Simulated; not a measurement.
# B₂N₂H₈: single points with varied inputs, part 2 of 2

Gaussian basis; the settings change from run to run. The steps go on from the part before.

**7. r2SCAN/def2-TZVPD**

Set apart from the defaults: atoms shaken by 0.03 Å.

The input, in.yaml:

```yaml
crystal:
  periodic: [false, false, false]
  atoms:
    - {symbol: B, position_ang: [-1.099286, -0.032870, -0.182098]}
    - {symbol: N, position_ang: [-0.198698, -0.243760, 1.101422]}
    - {symbol: B, position_ang: [1.093420, -0.013576, 0.173630]}
    - {symbol: N, position_ang: [0.233418, 0.268507, -1.089828]}
    - {symbol: H, position_ang: [-1.646627, -1.018647, -0.499346]}
    - {symbol: H, position_ang: [-1.772630, 0.965579, -0.170434]}
    - {symbol: H, position_ang: [-0.300325, -1.092455, 1.548425]}
    - {symbol: H, position_ang: [-0.349769, 0.439942, 1.804291]}
    - {symbol: H, position_ang: [1.733395, 0.993514, 0.473378]}
    - {symbol: H, position_ang: [1.773832, -0.975665, 0.165020]}
    - {symbol: H, position_ang: [0.323006, 1.092409, -1.540935]}
    - {symbol: H, position_ang: [0.433481, -0.447943, -1.863304]}
basis:
  gaussian: {orbitals: def2-TZVPD}
hamiltonian: {xc: {name: r2SCAN}}
output: {forces: true}
```

Launch:

```bash
$ dft run in.yaml --threads 4 --pin off --events-out ev --progress --plain --max-ram 10444MiB
```

What it wrote, shortened:

```text
Functional definition: r2SCAN
  name "r2SCAN"
  cite "Furness, Kaplan, Ning, Perdew & Sun, J. Phys. Chem. Lett. 11, 8208 (2020) doi:10.1021/acs.jpclett.0c02405"
  cite "Furness, Kaplan, Ning, Perdew & Sun, J. Phys. Chem. Lett. 11, 9248 (2020) doi:10.1021/acs.jpclett.0c03077"
  parent r2scan
[...]
1096 factors; their error is unknown
[...]
mean field -4463.94859994 eV, -164.0470852748 hartree, gradient 4.6e-5 eV, S^2 0.000000; 0 other end points of the search recorded, 0 dependent functions left out
[...]
reference -4463.94861827 eV, -164.0470859483 hartree; 16, 16 occupied and 204, 204 virtual orbitals, 1096 factors
Total energy: -4463.94861827 eV, -164.0470859483 hartree
Atom 0 at    -1.099286    -0.032870    -0.182098 Å, force     0.597051     0.885066    -0.483487 eV/Å
Atom 1 at    -0.198698    -0.243760     1.101422 Å, force     0.098554     1.691760    -1.000521 eV/Å
Atom 2 at     1.093420    -0.013576     0.173630 Å, force     0.506922     1.149701     0.911201 eV/Å
Atom 3 at     0.233418     0.268507    -1.089828 Å, force    -0.216404    -5.393365    -0.903183 eV/Å
Atom 4 at    -1.646627    -1.018647    -0.499346 Å, force    -0.332429    -0.625460    -0.277215 eV/Å
Atom 5 at    -1.772630     0.965579    -0.170434 Å, force    -0.085326    -0.040468     0.232992 eV/Å
Atom 6 at    -0.300325    -1.092455     1.548425 Å, force    -0.075930    -2.326561     0.844740 eV/Å
Atom 7 at    -0.349769     0.439942     1.804291 Å, force    -0.018402     0.872972     0.594530 eV/Å
Atom 8 at     1.733395     0.993514     0.473378 Å, force    -0.307497    -0.332289     0.138071 eV/Å
Atom 9 at     1.773832    -0.975665     0.165020 Å, force     0.228775    -0.591584    -0.299817 eV/Å
Atom 10 at     0.323006     1.092409    -1.540935 Å, force     0.218916     3.553117    -1.289709 eV/Å
Atom 11 at     0.433481    -0.447943    -1.863304 Å, force    -0.614229     1.157110     1.532397 eV/Å
Dipole moment:    -0.032138    -0.023156    -0.006201 e Å
```

Run time: 12 s. Hardware: 4 threads of Intel Xeon at 2.50GHz, shared host.

Largest force 5.473 eV/Å, dipole 0.19 D.

**8. r2SCAN0/cc-pVDZ**

Options: unrestricted orbitals, atoms shaken by 0.15 Å, D3(BJ) dispersion.

The input, in.yaml:

```yaml
crystal:
  periodic: [false, false, false]
  atoms:
    - {symbol: B, position_ang: [-1.201492, 0.131255, -0.135119]}
    - {symbol: N, position_ang: [-0.402408, -0.168810, 1.207478]}
    - {symbol: B, position_ang: [0.653764, 0.197872, -0.091738]}
    - {symbol: N, position_ang: [0.212655, 0.211117, -1.100890]}
    - {symbol: H, position_ang: [-1.677714, -1.034094, -0.589079]}
    - {symbol: H, position_ang: [-1.957873, 1.117266, -0.403414]}
    - {symbol: H, position_ang: [0.013993, -1.003039, 1.698211]}
    - {symbol: H, position_ang: [-0.365332, 0.330730, 1.644041]}
    - {symbol: H, position_ang: [1.908083, 1.273382, 0.470724]}
    - {symbol: H, position_ang: [1.709772, -1.171573, 0.244425]}
    - {symbol: H, position_ang: [0.217080, 1.260446, -1.709978]}
    - {symbol: H, position_ang: [0.414450, -0.493841, -2.029038]}
basis:
  gaussian: {orbitals: cc-pVDZ}
magnetization: {spin_polarized: true, initial_magnetization: 0}
hamiltonian: {xc: {name: r2SCAN0}, dispersion: d3bj}
```

Same command.

What it wrote, shortened:

```text
Warning: the engine holds no damping parameters fitted to this dispersion correction and functional, so the run takes those fitted to r2scan0 beside the three-body term, which d3bj leaves out (hamiltonian.dispersion, under Limitations)
Functional definition: r2SCAN0
  name "r2SCAN0"
  cite "Bursch, Neugebauer, Ehlert & Grimme, J. Chem. Phys. 156, 134105 (2022) doi:10.1063/5.0086040"
  cite "Furness, Kaplan, Ning, Perdew & Sun, J. Phys. Chem. Lett. 11, 8208 (2020) doi:10.1021/acs.jpclett.0c02405"
  cite "Furness, Kaplan, Ning, Perdew & Sun, J. Phys. Chem. Lett. 11, 9248 (2020) doi:10.1021/acs.jpclett.0c03077"
  parent r2scan
[...]
1168 factors; their error is unknown
[...]
mean field -4445.32721121 eV, -163.3627618610 hartree, gradient 3.3e-5 eV, S^2 0.000000; 1 other end points of the search recorded, 0 dependent functions left out
reference -4445.32722056 eV, -163.3627622047 hartree; 16, 16 occupied and 80, 80 virtual orbitals, 1168 factors
Total energy: -4445.40286043 eV, -163.3655419187 hartree
```

Wall time 12 s (4 threads of Intel Xeon at 2.50GHz, shared host).

⟨S²⟩ 0.000.

**9. r2SCANh/pcseg-2**

Set apart from the defaults: D3(BJ) dispersion, the search for lower states set to full.

The input, in.yaml:

```yaml
crystal:
  periodic: [false, false, false]
  atoms:
    - {symbol: B, position_ang: [-1.079748, -0.012066, -0.204024]}
    - {symbol: N, position_ang: [-0.204143, -0.223640, 1.116275]}
    - {symbol: B, position_ang: [1.092532, 0.004008, 0.209937]}
    - {symbol: N, position_ang: [0.217041, 0.212946, -1.110856]}
    - {symbol: H, position_ang: [-1.675861, -1.013891, -0.513147]}
    - {symbol: H, position_ang: [-1.758933, 0.982328, -0.137535]}
    - {symbol: H, position_ang: [-0.277174, -1.139836, 1.535075]}
    - {symbol: H, position_ang: [-0.346987, 0.467236, 1.839049]}
    - {symbol: H, position_ang: [1.685392, 1.007818, 0.518830]}
    - {symbol: H, position_ang: [1.774798, -0.988356, 0.144435]}
    - {symbol: H, position_ang: [0.290503, 1.128053, -1.531926]}
    - {symbol: H, position_ang: [0.359579, -0.479803, -1.831913]}
basis:
  gaussian: {orbitals: pcseg-2}
hamiltonian: {xc: {name: r2SCANh}, dispersion: d3bj}
scf: {lower_state_search: full}
output: {forces: true}
```

Launched as before.

What it wrote, shortened:

```text
Warning: the engine holds no damping parameters fitted to this dispersion correction and functional, so the run takes those fitted to r2scanh beside the three-body term, which d3bj leaves out (hamiltonian.dispersion, under Limitations)
Functional definition: r2SCANh
  name "r2SCANh"
  cite "Bursch, Neugebauer, Ehlert & Grimme, J. Chem. Phys. 156, 134105 (2022) doi:10.1063/5.0086040"
  cite "Furness, Kaplan, Ning, Perdew & Sun, J. Phys. Chem. Lett. 11, 8208 (2020) doi:10.1021/acs.jpclett.0c02405"
  cite "Furness, Kaplan, Ning, Perdew & Sun, J. Phys. Chem. Lett. 11, 9248 (2020) doi:10.1021/acs.jpclett.0c03077"
  parent r2scan
[...]
1076 factors; their error is unknown
[...]
mean field -4464.26161450 eV, -164.0585883475 hartree, gradient 5.0e-5 eV, S^2 0.000000; 0 other end points of the search recorded, 0 dependent functions left out
[...]
reference -4464.26163061 eV, -164.0585889397 hartree; 16, 16 occupied and 216, 216 virtual orbitals, 1076 factors
[...]
Atom 1 at    -0.204143    -0.223640     1.116275 Å, force    -0.032904    -0.034453     0.174079 eV/Å
Atom 2 at     1.092532     0.004008     0.209937 Å, force     0.139147     0.001337     0.026578 eV/Å
Atom 3 at     0.217041     0.212946    -1.110856 Å, force     0.032932     0.033818    -0.174198 eV/Å
Atom 4 at    -1.675861    -1.013891    -0.513147 Å, force     0.050607     0.060477     0.021440 eV/Å
Atom 5 at    -1.758933     0.982328    -0.137535 Å, force     0.055506    -0.059962    -0.001270 eV/Å
Atom 6 at    -0.277174    -1.139836     1.535075 Å, force     0.005908     0.107892    -0.035128 eV/Å
Atom 7 at    -0.346987     0.467236     1.839049 Å, force     0.014342    -0.086598    -0.072018 eV/Å
Atom 8 at     1.685392     1.007818     0.518830 Å, force    -0.050291    -0.060749    -0.021407 eV/Å
Atom 9 at     1.774798    -0.988356     0.144435 Å, force    -0.055799     0.059695     0.001135 eV/Å
Atom 10 at     0.290503     1.128053    -1.531926 Å, force    -0.005949    -0.107678     0.035522 eV/Å
Atom 11 at     0.359579    -0.479803    -1.831913 Å, force    -0.014325     0.086944     0.071730 eV/Å
Dipole moment:     0.000064    -0.001483    -0.000279 e Å
```

It took 14 s on 4 threads of Intel Xeon at 2.50GHz, shared host; peak memory 0.54 GiB.

Largest force 0.180 eV/Å, dipole 0.01 D.

**10. PBE/aug-cc-pVDZ**

Edit in.yaml of step 9 so:

```diff
@@ -16,5 +16,3 @@
 basis:
-  gaussian: {orbitals: pcseg-2}
-hamiltonian: {xc: {name: r2SCANh}, dispersion: d3bj}
-scf: {lower_state_search: full}
-output: {forces: true}
+  gaussian: {orbitals: aug-cc-pVDZ}
+hamiltonian: {xc: {name: PBE}}
```

The command is unchanged.

What it wrote:

```text
Functional definition: PBE
  name "PBE"
  cite "Perdew, Burke & Ernzerhof, Phys. Rev. Lett. 77, 3865 (1996) doi:10.1103/PhysRevLett.77.3865"
  parent pbe
  parameter kappa = 0.804
  parameter beta = 0.06672455060314922
  exchange = pbe_x(kappa = kappa, mu = beta*pi^2/3)
  correlation = pbe_c(beta = beta)
1390 factors; their error is unknown
mean field evaluation 1: about -4443.2883 eV, gradient 8.5e1 eV
mean field evaluation 2: about -4387.8014 eV, gradient 1.7e2 eV
mean field evaluation 4: about -4459.5186 eV, gradient 3.5e0 eV
mean field evaluation 8: about -4459.5557 eV, gradient 2.2e-2 eV
mean field evaluation 16: about -4459.5062 eV, gradient 5.0e-5 eV
mean field -4459.50623017 eV, -163.8838311969 hartree, gradient 2.1e-5 eV, S^2 0.000000; 0 other end points of the search recorded, 0 dependent functions left out
reference -4459.50633843 eV, -163.8838351754 hartree; 16, 16 occupied and 148, 148 virtual orbitals, 1390 factors
Total energy: -4459.50633843 eV, -163.8838351754 hartree
```

Run time: 6 s. Hardware: 4 threads of Intel Xeon at 2.50GHz, shared host.

**11. The runs in one table**

| level | charge | multiplicity | geometry | functions | energy (eV) | time |
| --- | --- | --- | --- | --- | --- | --- |
| B3LYP/def2-TZVPP | 1 | 2 | relaxed | 236 | -4457.902 | 51 s |
| PBE0-DH/def2-TZVP | -1 | 2 | shaken | 172 | -4459.736 | 78 s |
| revPBE/cc-pVTZ | 0 | 1 | relaxed | 232 | -4466.255 | 14 s |
| RPBE/aug-cc-pVDZ | 0 | 3 | relaxed | 164 | -4459.950 | 2.6 min |
| B97M-V/ANO-RCC-VTZP | 0 | 1 | relaxed | 232 | -4469.374 | 31 s |
| r2SCAN/def2-TZVPD | 0 | 1 | shaken | 220 | -4463.949 | 12 s |
| r2SCAN0/cc-pVDZ | 0 | 1 | shaken | 96 | -4445.403 | 12 s |
| r2SCANh/pcseg-2 | 0 | 1 | relaxed | 232 | -4464.323 | 14 s |
| PBE/aug-cc-pVDZ | 0 | 1 | relaxed | 164 | -4459.506 | 6 s |

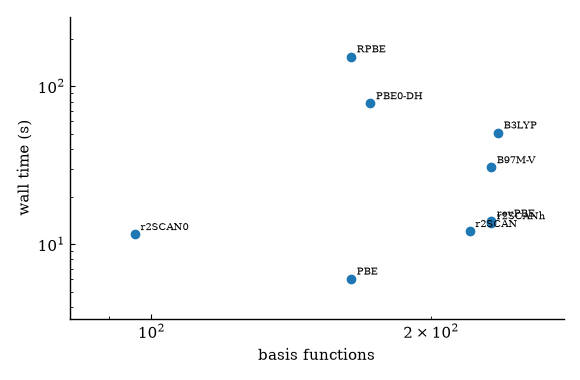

Wall time against the number of basis functions (shared host).

**12. Outcome**

What follows sums up all 2 parts.

```
                                         quantity                      value
                                             runs                          9
                                         quickest       PBE/aug-cc-pVDZ, 6 s
                                          slowest  RPBE/aug-cc-pVDZ, 2.6 min
spread of total energies, same state and geometry                     9.9 eV
                  dipole, same state and geometry             0.01 to 0.01 D
```

**Reading.** Run time spans a factor of 26, from PBE/aug-cc-pVDZ to RPBE/aug-cc-pVDZ. The jobs differ in tasks and options as well as level. The totals spread over 10 eV; they can't be compared across methods or bases. At the PBE0-D4/def2-TZVP geometry and in the same state, runs without warnings or point charges leave forces up to 0.25 eV/Å (B97M-V/ANO-RCC-VTZP), against 5.5 eV/Å where the atoms were moved.
